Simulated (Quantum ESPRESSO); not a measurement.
## KFeF3: parallel and opposed starts

Aim: find out which collinear order of KFeF3 costs least.

Main program and level: Quantum ESPRESSO 7.5; LDA with U = 4.5 eV on Fe d (ortho-atomic projectors); plane waves with GBRV 1.5 LDA potentials, no spin-orbit coupling.

**1. Set-up**

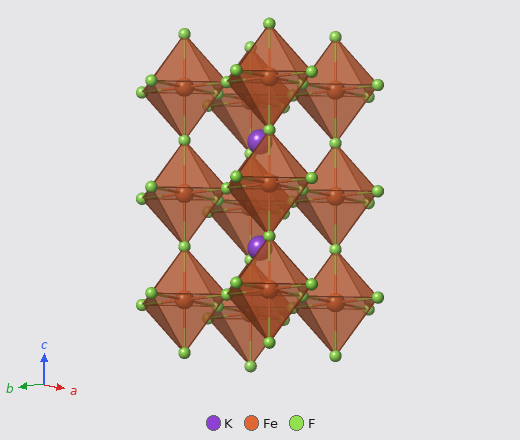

The cell as given, from a free direction (potassium purple, iron orange, fluorine green). 1×1×2 cells are drawn. Some periodic images of atoms are drawn too.

As a file:

```cif
data_structure
_symmetry_space_group_name_H-M 'Pm-3m'
_symmetry_Int_Tables_number 221
_cell_length_a 4.1198
_cell_length_b 4.1198
_cell_length_c 4.1198
_cell_angle_alpha 90.000
_cell_angle_beta 90.000
_cell_angle_gamma 90.000
_cell_volume 69.92
loop_
_atom_site_label
_atom_site_type_symbol
_atom_site_symmetry_multiplicity
_atom_site_Wyckoff_symbol
_atom_site_fract_x
_atom_site_fract_y
_atom_site_fract_z
_atom_site_occupancy
K1 K 1 b 0.50000 0.50000 0.50000 1
Fe1 Fe 1 a 0.00000 0.00000 0.00000 1
F1 F 3 d 0.50000 0.00000 0.00000 1
```

The cell comes from the Crystallography Open Database.

**2. Run 1 (ferro +)**

The signs are those of the starting moments on the seeded atoms, the atoms that are given a moment.

Contents of pw.in:

```
&CONTROL
  calculation = 'scf'
  prefix = 'pwscf'
  outdir = './tmp'
  pseudo_dir = './pseudo'
  disk_io = 'nowf'
/
&SYSTEM
  ibrav = 0
  celldm(1) = 8
  nat = 5
  ntyp = 3
  ecutwfc = 40
  ecutrho = 280
  nbnd = 34
  occupations = 'smearing'
  smearing = 'fd'
  degauss = 0.00367493
  nspin = 2
  starting_magnetization(1) = 0
  starting_magnetization(2) = 0.25
  starting_magnetization(3) = 0
/
&ELECTRONS
  conv_thr = 1d-08
  electron_maxstep = 150
  mixing_beta = 0.3
/
ATOMIC_SPECIES
K      39.0983 k_lda_v1.4.uspp.F.UPF
Fe     55.8450 fe_lda_v1.5.uspp.F.UPF
F      18.9984 f_lda_v1.4.uspp.F.UPF
CELL_PARAMETERS alat
   0.9731617110292    0.0000000000000    0.0000000000000
   0.0000000000000    0.9731617110292    0.0000000000000
   0.0000000000000    0.0000000000000    0.9731617110292
ATOMIC_POSITIONS crystal
K       0.5000000000    0.5000000000    0.5000000000
Fe      0.0000000000    0.0000000000    0.0000000000
F       0.5000000000    0.0000000000    0.0000000000
F       0.0000000000    0.5000000000    0.0000000000
F       0.0000000000    0.0000000000    0.5000000000
K_POINTS automatic
6 6 6 0 0 0
HUBBARD {ortho-atomic}
U Fe-3d 4.5000
```

The run is started by

```sh
$ OMP_NUM_THREADS=1 mpirun -n 4 pw.x -nk 4 -in pw.in > pw.out
```

What it wrote:

```text
Program PWSCF v.7.5 starts

     Message from routine setup:
     using ibrav=0 with symmetry is DISCOURAGED, use correct ibrav instead

     K-points division:     npool     =       4
     Subspace diagonalization in iterative solution of the eigenvalue problem:

     G-vector sticks info
     --------------------
     sticks:   dense  smooth     PW     G-vecs:    dense   smooth      PW
     Sum        1353     777    241                37385    16135    2777

     Using Slab Decomposition

     bravais-lattice index     =            0
     lattice parameter (alat)  =       8.0000  a.u.
     unit-cell volume          =     471.8729 (a.u.)^3
     number of atoms/cell      =            5
     number of atomic types    =            3
     number of electrons       =        46.00
     number of Kohn-Sham states=           34
     kinetic-energy cutoff     =      40.0000  Ry
     charge density cutoff     =     280.0000  Ry
     scf convergence threshold =      1.0E-08
     mixing beta               =       0.3000
     number of iterations used =            8  plain     mixing
     Exchange-correlation=  SLA  PZ   NOGX NOGC
                           (   1   1   0   0   0   0   0)
     Hubbard projectors: ortho-atomic
     Hubbard parameters of DFT+U (Dudarev formulation) in eV:
     U(Fe-3d) =  4.5000

     Internal variables: lda_plus_u =T, lda_plus_u_kind = 0

     Internal variables: orbital_resolved =F, hub_pot_fix =F, apply_U = F

     celldm(1)=   8.000000  celldm(2)=   0.000000  celldm(3)=   0.000000
     celldm(4)=   0.000000  celldm(5)=   0.000000  celldm(6)=   0.000000

     crystal axes: (cart. coord. in units of alat)
               a(1) = (   0.973162   0.000000   0.000000 )
               a(2) = (   0.000000   0.973162   0.000000 )
               a(3) = (   0.000000   0.000000   0.973162 )

     reciprocal axes: (cart. coord. in units 2 pi/alat)
               b(1) = (  1.027578  0.000000  0.000000 )
               b(2) = (  0.000000  1.027578  0.000000 )
               b(3) = (  0.000000  0.000000  1.027578 )

     PseudoPot. # 1 for K  read from file:
     k_lda_v1.4.uspp.F.UPF
     Pseudo is Ultrasoft + core correction, Zval =  9.0
     Generated by new atomic code, or converted to UPF format
     Using radial grid of  841 points,  6 beta functions with:
                l(1) =   0
                l(2) =   0
                l(3) =   1
                l(4) =   1
                l(5) =   2
                l(6) =   2
     Q(r) pseudized with  6 coefficients,  rinner =    1.500   1.500   1.500
                                                       1.500   1.500

     PseudoPot. # 2 for Fe read from file:
     fe_lda_v1.5.uspp.F.UPF
     Pseudo is Ultrasoft + core correction, Zval = 16.0
     Generated by new atomic code, or converted to UPF format
     Using radial grid of  861 points,  6 beta functions with:
                l(1) =   0
                l(2) =   0
                l(3) =   1
                l(4) =   1
                l(5) =   2
                l(6) =   2
     Q(r) pseudized with  8 coefficients,  rinner =    1.000   1.000   1.000
                                                       1.000   1.000

     PseudoPot. # 3 for F  read from file:
     f_lda_v1.4.uspp.F.UPF
     Pseudo is Ultrasoft, Zval =  7.0
     Generated by new atomic code, or converted to UPF format
     Using radial grid of  799 points,  4 beta functions with:
                l(1) =   0
                l(2) =   0
                l(3) =   1
                l(4) =   1
     Q(r) pseudized with  8 coefficients,  rinner =    0.950   0.950   0.950

     atomic species   valence    mass     pseudopotential
     K                 9.00    39.09830     K ( 1.00)
     Fe               16.00    55.84500     Fe( 1.00)
     F                 7.00    18.99840     F ( 1.00)

     Starting magnetic structure
     atomic species   magnetization
     K               0.000
     Fe              0.250
     F               0.000

     48 Sym. Ops., with inversion, found

   Cartesian axes

     site n.     atom                  positions (alat units)
         1        K      tau(   1) = (   0.4865809   0.4865809   0.4865809  )
         2        Fe     tau(   2) = (   0.0000000   0.0000000   0.0000000  )
         3        F      tau(   3) = (   0.4865809   0.0000000   0.0000000  )
         4        F      tau(   4) = (   0.0000000   0.4865809   0.0000000  )
         5        F      tau(   5) = (   0.0000000   0.0000000   0.4865809  )

     number of k points=    20  Fermi-Dirac smearing, width (Ry)=  0.0037
                       cart. coord. in units 2pi/alat
        k(    1) = (   0.0000000   0.0000000   0.0000000), wk =   0.0046296
        k(    2) = (   0.0000000   0.0000000   0.1712631), wk =   0.0277778
        k(    3) = (   0.0000000   0.0000000   0.3425261), wk =   0.0277778
        k(    4) = (   0.0000000   0.0000000  -0.5137892), wk =   0.0138889
        k(    5) = (   0.0000000   0.1712631   0.1712631), wk =   0.0555556
        [... 15 further k-points ...]

     Dense  grid:    37385 G-vectors     FFT dimensions: (  45,  45,  45)

     Smooth grid:    16135 G-vectors     FFT dimensions: (  32,  32,  32)

     Check: negative core charge=   -0.000021
     Generating pointlists ...
     new r_m :   0.2839 (alat units)  2.2708 (a.u.) for type    1
     new r_m :   0.2007 (alat units)  1.6057 (a.u.) for type    2
     new r_m :   0.2007 (alat units)  1.6057 (a.u.) for type    3

     Initial potential from superposition of free atoms

     starting charge      44.4972, renormalised to      46.0000

     STARTING HUBBARD OCCUPATIONS:

     =================== HUBBARD OCCUPATIONS ===================
     ------------------------ ATOM    2 ------------------------
     Tr[ns(  2)] (up, down, total) =   5.00000  0.00000  5.00000
     Atomic magnetic moment for atom   2 =   5.00000
     [... lines left out ...]
     Number of occupied Hubbard levels =    5.0000

     Atomic wfc used for Hubbard projectors are orthogonalized

     Starting wfcs are   33 randomized atomic wfcs +    1 random wfcs

     Self-consistent Calculation

     iteration #  1     ecut=    40.00 Ry     beta= 0.30
     Davidson diagonalization with overlap
     ethr =  1.00E-02,  avg # of iterations =  6.2

     =================== HUBBARD OCCUPATIONS ===================
     ------------------------ ATOM    2 ------------------------
     Tr[ns(  2)] (up, down, total) =   4.95813  1.00091  5.95905
     Atomic magnetic moment for atom   2 =   3.95722
     [... lines left out ...]
     Number of occupied Hubbard levels =    5.9590

     Threshold (ethr) on eigenvalues was too large:
     Diagonalizing with lowered threshold

     Davidson diagonalization with overlap
     ethr =  3.77E-04,  avg # of iterations =  2.4

     total energy              =    -453.12244587 Ry
     estimated scf accuracy    <       0.18312932 Ry

     total magnetization       =     4.19 Bohr mag/cell
     absolute magnetization    =     4.19 Bohr mag/cell

     iteration #  2     ecut=    40.00 Ry     beta= 0.30
     Davidson diagonalization with overlap
     ethr =  3.98E-04,  avg # of iterations =  2.3

     total energy              =    -453.14530579 Ry
     estimated scf accuracy    <       0.05298316 Ry

     total magnetization       =     4.00 Bohr mag/cell
     absolute magnetization    =     4.01 Bohr mag/cell

     iteration #  3     ecut=    40.00 Ry     beta= 0.30
     Davidson diagonalization with overlap
     ethr =  1.15E-04,  avg # of iterations =  5.1

     total energy              =    -453.14465985 Ry
     estimated scf accuracy    <       0.01619536 Ry

     total magnetization       =     4.00 Bohr mag/cell
     absolute magnetization    =     4.01 Bohr mag/cell

     [... further iterations left out ...]

     iteration #  8     ecut=    40.00 Ry     beta= 0.30
     Davidson diagonalization with overlap
     ethr =  8.49E-09,  avg # of iterations =  2.6

     total energy              =    -453.14652786 Ry
     estimated scf accuracy    <       0.00000099 Ry

     total magnetization       =     4.00 Bohr mag/cell
     absolute magnetization    =     4.03 Bohr mag/cell

     iteration #  9     ecut=    40.00 Ry     beta= 0.30
     Davidson diagonalization with overlap
     ethr =  2.14E-09,  avg # of iterations =  2.7

     total energy              =    -453.14652825 Ry
     estimated scf accuracy    <       0.00000039 Ry

     total magnetization       =     4.00 Bohr mag/cell
     absolute magnetization    =     4.03 Bohr mag/cell

     iteration # 10     ecut=    40.00 Ry     beta= 0.30
     Davidson diagonalization with overlap
     ethr =  8.57E-10,  avg # of iterations =  2.0

     total energy              =    -453.14652824 Ry
     estimated scf accuracy    <       0.00000013 Ry

     total magnetization       =     4.00 Bohr mag/cell
     absolute magnetization    =     4.03 Bohr mag/cell

     iteration # 11     ecut=    40.00 Ry     beta= 0.30
     Davidson diagonalization with overlap
     ethr =  2.82E-10,  avg # of iterations =  2.6

     Magnetic moment per site  (integrated on atomic sphere of radius R)
     atom   1 (R=0.284)  charge=  7.6675  magn= -0.0025
     atom   2 (R=0.201)  charge= 13.3215  magn=  3.4841
     atom   3 (R=0.201)  charge=  6.5942  magn=  0.0742
     atom   4 (R=0.201)  charge=  6.5942  magn=  0.0742
     atom   5 (R=0.201)  charge=  6.5942  magn=  0.0742

     End of self-consistent calculation

     =================== HUBBARD OCCUPATIONS ===================
     ------------------------ ATOM    2 ------------------------
     Tr[ns(  2)] (up, down, total) =   4.96676  1.18454  6.15129
     Atomic magnetic moment for atom   2 =   3.78222
     [... lines left out ...]
     Number of occupied Hubbard levels =    6.1513

     [... lines left out ...]
     the Fermi energy is     8.1747 ev

!    total energy              =    -453.14652828 Ry
     estimated scf accuracy    <          3.1E-09 Ry
     smearing contrib. (-TS)   =      -0.00247780 Ry
     internal energy E=F+TS    =    -453.14405048 Ry

     The total energy is F=E-TS. E is the sum of the following terms:
     one-electron contribution =    -287.36720090 Ry
     hartree contribution      =     164.01950946 Ry
     xc contribution           =     -65.31769679 Ry
     ewald contribution        =    -264.61821481 Ry
     Hubbard energy            =       0.13955256 Ry

     total magnetization       =     4.00 Bohr mag/cell
     absolute magnetization    =     4.03 Bohr mag/cell

     convergence has been achieved in  11 iterations

=------------------------------------------------------------------------------=
   JOB DONE.
=------------------------------------------------------------------------------=
```

Wall time 13 s (4 MPI ranks of Arm Neoverse V1, shared host); peak memory 0.44 GiB; 53 s of CPU time.

Spin moment in the atom's sphere by atom:

```tsv
atom	spin moment in the atom's sphere (μB)
K1	0.00
Fe2	3.48
F3	0.07
F4	0.07
F5	0.07
```

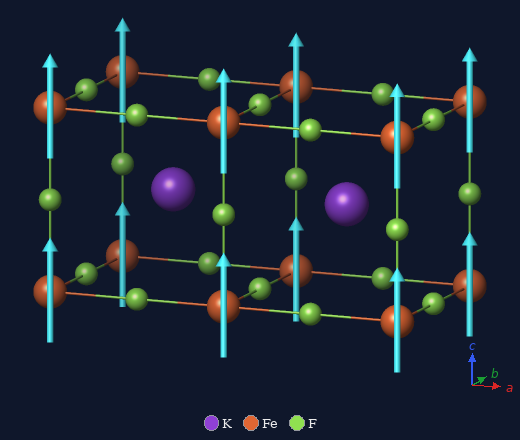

Spin moment in the atom's sphere as arrows, the longest 3.48 μB. Up and down stand for the sign. Arrows give size and sign along the axis of quantisation, drawn up and down the page. 2×1×1 cells are drawn. Some periodic images of atoms are drawn too.

Numbers from this step:

- smearing term TS: 0.03371 eV
- magnetization: 4 μB
- absolute magnetization: 4.029 μB
- final state: ferromagnetic

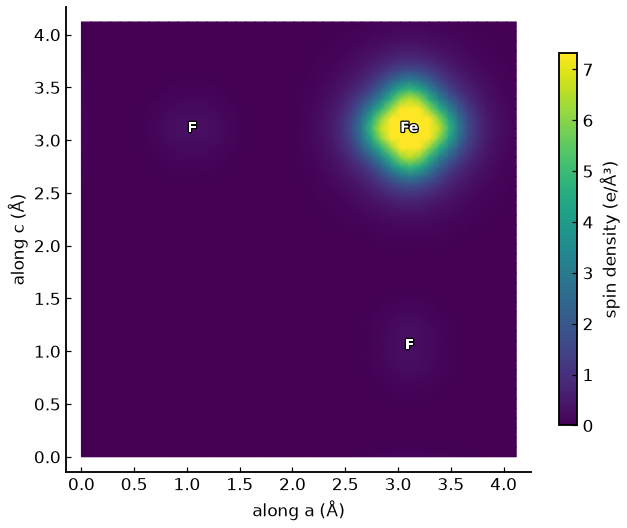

Spin density in the ac plane at fractional y = 0.000, with atoms of Fe and F within 0.2 Å of it. The map starts off the cell's origin, so that atoms lie inside it.

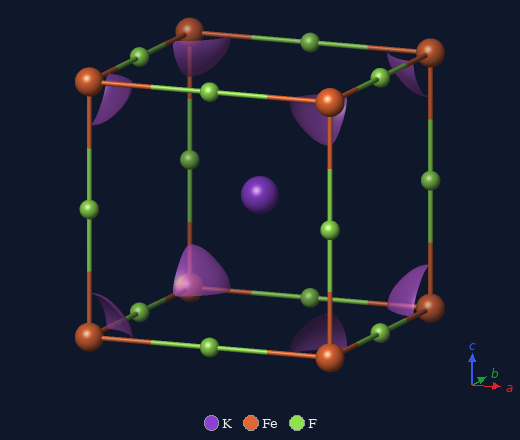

Surface of spin density = 0.66 e/Å³, which holds about 70 % of the integral of its size.

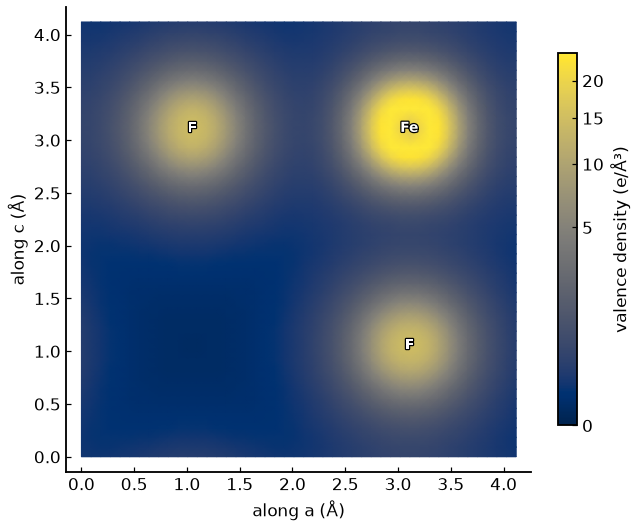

Valence density in the ac plane at fractional y = 0.000, with atoms of Fe and F within 0.2 Å of it. It is the smooth field of the valence electrons, not physical close to the nuclei. The map starts off the cell's origin, so that atoms lie inside it. The colour scale is stretched toward low values.

(Continued in part 2 of 2.)

[Logs and program files are shortened in this print: banners, set-up blocks, solver, clock and traceback lines can be left out without a mark of their own.]

[Logs are printed without paths, hosts, clocks, repeated set-up lines and the standing remarks that a program may print on its own settings, such as how far it seeks lower states.]

[Hosts, paths, dates, database ids (printed as entryN), source tags and the programs' standing remarks are cut or masked in the printed files.]

[Where a cell is said to come from a database of computed structures, the database is the Materials Project.]
